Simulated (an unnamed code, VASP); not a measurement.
# Cross-check of Te2W between VASP and the unnamed code, part 2 of 2

Wanted: the spread between two codes on one cell, functional and k mesh.  The structure shown is the end of the VASP relaxation below.

VASP 6.6.1 and the unnamed code.

So far: The structure; VASP: relaxation, LDA; the unnamed code: single point, LDA; Side by side.

**5. VASP: band structure, LDA**

Level of this step: LDA, no spin polarisation; plane waves and PAW (Te, W) (VASP).

Levels along a path test the potential and the projectors away from the mesh points.

INCAR

```
SYSTEM = Te2W
PREC = Normal
ENCUT = 300
EDIFF = 1E-06
NELM = 120
ISMEAR = 0
SIGMA = 0.05
LREAL = .FALSE.
ALGO = Fast
GGA = CA
NBANDS = 22
LASPH = .TRUE.
LORBIT = 11
LWAVE = .FALSE.
LCHARG = .TRUE.
IDIPOL = 3
LDIPOL = .TRUE.
DIPOL = 0.5 0.5 0.5
LVHAR = .TRUE.
LVACPOTAV = .TRUE.
LELF = .TRUE.
NEDOS = 1500
```

POSCAR

```
Te2W
1.0
    3.5618964630      0.0000000000      0.0000000000
   -1.7809482310      3.0846928220      0.0000000000
    0.0000000000      0.0000000000     18.5910695801
Te W
2 1
Direct
    0.3333333330      0.6666666670      0.5949399717
    0.3333333330      0.6666666670      0.4051338335
    0.0000000000      0.0000000000      0.4999748798
```

KPOINTS

```
Automatic mesh
0
Gamma
9 9 1
0 0 0
```

KPOINTS_OPT

```
Line mode
14
Line-mode
Reciprocal
  0.00000000   0.00000000   0.00000000 GAMMA
  0.50000000   0.00000000   0.00000000 M

  0.50000000   0.00000000   0.00000000 M
  0.33333333   0.33333333   0.00000000 K

  0.33333333   0.33333333   0.00000000 K
  0.00000000   0.00000000   0.00000000 GAMMA
```

PAW data sets: Te and W (LDA family, release 64).

Run with:

```
$ mpirun -np 2 vasp_std
```

Numbers of over 12 decimals in the logs are rounded to 6 here.

What it wrote:

```text
[banner, memory and clock lines left out]
running    2 mpi-ranks, on    1 nodes
[...]
LDA part: xc-table for (Slater(with rela. corr.)+CA(PZ))
 , standard interpolation
 POSCAR, INCAR and KPOINTS ok, starting setup
[...]
entering main loop
       N       E                     dE             d eps       ncg     rms          rms(c)
DAV:   1     0.688091275354E+02    0.68809E+02   -0.43284E+03   528   0.393E+02
DAV:   2    -0.152995578964E+02   -0.84109E+02   -0.78886E+02   754   0.101E+02
DAV:   3    -0.224641238192E+02   -0.71646E+01   -0.70692E+01   706   0.319E+01
DAV:   4    -0.226573088442E+02   -0.19319E+00   -0.19313E+00   718   0.594E+00
[...]
RMM:  21    -0.218868239991E+02   -0.58467E-05   -0.11765E-07   536   0.105E-03    0.806E-04
RMM:  22    -0.218868256704E+02   -0.16713E-05   -0.17773E-08   473   0.704E-04    0.555E-04
RMM:  23    -0.218868259857E+02   -0.31530E-06   -0.60646E-09   441   0.659E-04
|                                                                             |
[...]
|     workfunction values.                                                    |
|                                                                             |

   1 F= -.21886826E+02 E0= -.21886826E+02  d E =-.138342E-10
 Start KPOINTS_OPT (optional k-point list driver)
k-point batch [1-12\42]
       N       E                     dE             ncg
DAV:   1    -0.118068248347E+02   -0.19901E+04      528
DAV:   3    -0.109384070346E+04   -0.93826E+02      700
DAV:   4    -0.109638423864E+04   -0.25435E+01      734
DAV:   5    -0.109641295388E+04   -0.28715E-01      750
DAV:   6    -0.109641380492E+04   -0.85104E-03      716
DAV:   7    -0.109641381944E+04   -0.14519E-04      782
DAV:   8    -0.109641381976E+04   -0.32602E-06      504
[...]
k-point batch [37-42\42]
       N       E                     dE             ncg
DAV:   1     0.222330076651E+04   -0.24990E+03      264
DAV:   2     0.174718422294E+04   -0.47612E+03      344
DAV:   3     0.169994383677E+04   -0.47240E+02      352
DAV:   4     0.169865050614E+04   -0.12933E+01      366
DAV:   5     0.169863277020E+04   -0.17736E-01      364
DAV:   6     0.169863211657E+04   -0.65363E-03      368
DAV:   7     0.169863210566E+04   -0.10906E-04      364
DAV:   8     0.169863210515E+04   -0.50728E-06      302
```

From OUTCAR (step 5):

```text
  Total       -2.0139841     -2.0139841     -0.0267557     -0.0000000      0.0000000      0.0000000
  in kB      -15.7967964    -15.7967964     -0.2098598     -0.0000000      0.0000000      0.0000000
  external PRESSURE =     -10.6011509 kB  Pullay stress =       0.0000000 kB

 POSITION                                       TOTAL-FORCE (eV/Angst)
 -----------------------------------------------------------------------------------
     -0.00000      2.05646     11.06057        -0.000000      0.000000      0.001894
     -0.00000      2.05646      7.53187         0.000000      0.000000     -0.029378
      0.00000      0.00000      9.29507         0.000000     -0.000000      0.027484
 -----------------------------------------------------------------------------------
    total drift:                                0.000003     -0.000002      0.000027

  FREE ENERGIE OF THE ION-ELECTRON SYSTEM (eV)
  ---------------------------------------------------
  free  energy   TOTEN  =       -21.8868259857 eV

  energy  without entropy=      -21.8868259857  energy(sigma->0) =      -21.88682599

[... 1 part as in an earlier step ...]

[... 2 further parts left out ...]
[key lines of the parts left out:]
E-fermi :  -0.4595
```

**6. The unnamed code: band structure, LDA**

The same cell, functional (in two slightly different forms), mesh and smearing now go to the unnamed code, which takes its cutoff from its data sets.

input.yaml

```yaml
crystal:
  lattice:
    - [3.561896463, 0.0, 0.0]
    - [-1.780948231, 3.084692822, 0.0]
    - [0.0, 0.0, 18.5910695801]
  atoms:
    - { symbol: Te, position: [0.333333333, 0.666666667, 0.5949399717] }
    - { symbol: Te, position: [0.333333333, 0.666666667, 0.4051338335] }
    - { symbol: W, position: [0.0, 0.0, 0.4999748798] }
hamiltonian:
  xc: lda
  pseudopotentials: { kind: paw }
kpoints:
  mp_grid: { grid: [9, 9, 1] }
  band_path:
    path:
      - [0.0, 0.0, 0.0]
      - [0.03846, 0.0, 0.0]
      - [0.07692, 0.0, 0.0]
      - [0.15385, 0.0, 0.0]
      - [0.19231, 0.0, 0.0]
      - [0.26923, 0.0, 0.0]
      - [0.30769, 0.0, 0.0]
      - [0.34615, 0.0, 0.0]
      - [0.42308, 0.0, 0.0]
      - [0.46154, 0.0, 0.0]
      - [0.5, 0.0, 0.0]
      - [0.48718, 0.02564, 0.0]
      - [0.47436, 0.05128, 0.0]
      - [0.44872, 0.10256, 0.0]
      - [0.4359, 0.12821, 0.0]
      - [0.41026, 0.17949, 0.0]
      - [0.39744, 0.20513, 0.0]
      - [0.37179, 0.25641, 0.0]
      - [0.35897, 0.28205, 0.0]
      - [0.34615, 0.30769, 0.0]
      - [0.33333, 0.33333, 0.0]
      - [0.30769, 0.30769, 0.0]
      - [0.25641, 0.25641, 0.0]
      - [0.23077, 0.23077, 0.0]
      - [0.20513, 0.20513, 0.0]
      - [0.15385, 0.15385, 0.0]
      - [0.12821, 0.12821, 0.0]
      - [0.07692, 0.07692, 0.0]
      - [0.05128, 0.05128, 0.0]
      - [0.0, 0.0, 0.0]
    npoints: 1
scf:
  occupations: { method: gaussian, width: 0.05 }
  n_extra_bands: 7
efield:
  axis: 3
  dipole_correction: true
  ramp_width: 0.04
output:
  forces: true
  eigenvalues: true
  write_density: true
  write_potential: true
  elf: true
  volumetric_format: npy
```

Run with:

```
$ dft run input.yaml --threads 2 --pin off --max-ram 4608MiB --backend cpu --events-out ev --progress --plain --runs-dir out
```

What it wrote:

```text
[...]
Crystal: 3 atoms, lattice volume = 204.267 Å³
Basis set: ecut = 420 eV, 3957 PW (Γ)
Bands: 30, of which v1, the nominal top of the filled ones, is band 23 counted from 1 (22 counted from 0)
Symmetry: 6 space group operations
[...]
k-points: 12 of 81 (time reversal used)
[...]
k-point 0: bands = [... 19 lower, -0.3805, 0.3734, 0.3734, 1.0185, 4.4663, 4.4663, 4.7932, 4.7932, ... 3 higher]
  k-point 1: bands = [... 19 lower, -0.4518, 0.1283, 0.4927, 0.9711, 3.9471, 3.9564, 4.4545, 4.6821, ... 3 higher]
  k-point 2: bands = [... 19 lower, -0.3862, -0.0625, 0.2613, 0.6677, 3.1624, 3.7614, 3.8017, 5.0818, ... 3 higher]
  k-point 11: bands = [... 19 lower, -1.7999, -1.6959, -0.3585, 1.3680, 2.3236, 3.6433, 4.2692, 5.8256, ... 3 higher]
[key lines of the parts left out:]
SCF converged after 9 iterations
Free energy (F): -23784.325735 eV
Fermi energy:    1.845792 eV
Dipole field:    D = 0.000109 V/Å  (p = 0.000123 e·Å, saw-weighted, corrected)
Work function:   Φ+ = 4.5865 eV   Φ− = 4.5886 eV
```

It took 13 s on 2 threads of Arm Neoverse N1, shared host; peak memory 0.41 GiB; 26 s of CPU time.

**7. Differences**

Both answers:

```csv
quantity,unnamed code,VASP,difference
gap over the path points (eV),0.956,0.955,+0.001
```

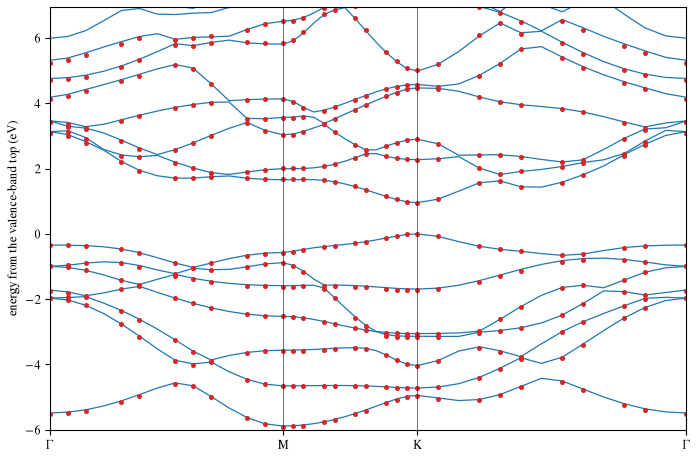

Bands from VASP (lines) and levels from the unnamed code (dots). Dots without a line are higher empty bands that the VASP plot leaves out.

Levels at points of the path, from each program's valence-band top (eV; 4 filled, then empty):

```csv
k (reciprocal lattice),unnamed code,VASP
0.000 0.000 0.000,-1.75 -0.99 -0.99 -0.35 3.10 3.10 3.42,-1.72 -0.99 -0.99 -0.34 3.13 3.13 3.46
0.038 0.000 0.000,-1.80 -1.03 -0.96 -0.35 3.01 3.13 3.26,-1.78 -1.03 -0.96 -0.35 3.04 3.16 3.29
0.077 0.000 0.000,-1.90 -1.12 -0.91 -0.37 2.80 2.92 3.21,-1.90 -1.12 -0.90 -0.36 2.83 2.95 3.24
0.154 0.000 0.000,-1.69 -1.43 -0.91 -0.47 2.19 2.40 2.84,-1.69 -1.42 -0.88 -0.46 2.22 2.42 2.87
0.192 0.000 0.000,-1.61 -1.55 -1.00 -0.58 1.93 2.35 2.61,-1.61 -1.55 -0.97 -0.58 1.95 2.36 2.63
0.269 0.000 0.000,-1.97 -1.28 -1.23 -0.90 1.70 2.18 2.57,-1.97 -1.24 -1.22 -0.89 1.71 2.19 2.58
0.308 0.000 0.000,-2.13 -1.40 -1.06 -1.03 1.70 2.01 2.78,-2.13 -1.36 -1.05 -1.03 1.71 2.02 2.79
0.346 0.000 0.000,-2.27 -1.49 -1.10 -0.90 1.75 1.87 3.00,-2.27 -1.45 -1.10 -0.89 1.75 1.88 3.01
0.423 0.000 0.000,-2.46 -1.59 -1.02 -0.67 1.71 1.90 3.40,-2.46 -1.56 -1.01 -0.66 1.71 1.89 3.41
0.462 0.000 0.000,-2.51 -1.61 -0.93 -0.61 1.68 1.97 3.15,-2.51 -1.58 -0.92 -0.59 1.67 1.96 3.17
```

At this near-relaxed geometry the largest component of a force difference is 5 meV/Å. Among the levels compared (up to four filled and three empty ones at each point), filled levels agree within 36 meV and empty ones within 35 meV.

**8. Results**

| Property | Result |
| --- | --- |
| difference in gap on the k mesh (single point, LDA) | 0.0012 eV |
| difference in gap over the path points (band structure, LDA) | 8.0e-4 eV |

In words: The difference in gap on the k mesh is 0.0012 eV (single point, LDA), within the 0.08 eV picked in this series as the mark of a large difference. How closely two codes agree says nothing of how well the functional describes the real material.

[Lines on the potential files, build, host, timing and source positions are cut from VASP's logs without a mark.]

[Logs are printed without paths, hosts, clocks, repeated set-up lines and the standing remarks that a program may print on its own settings, such as how far it seeks lower states.]

[Hosts, paths, dates, database ids (printed as entryN), source tags and the programs' standing remarks are cut or masked in the printed files.]
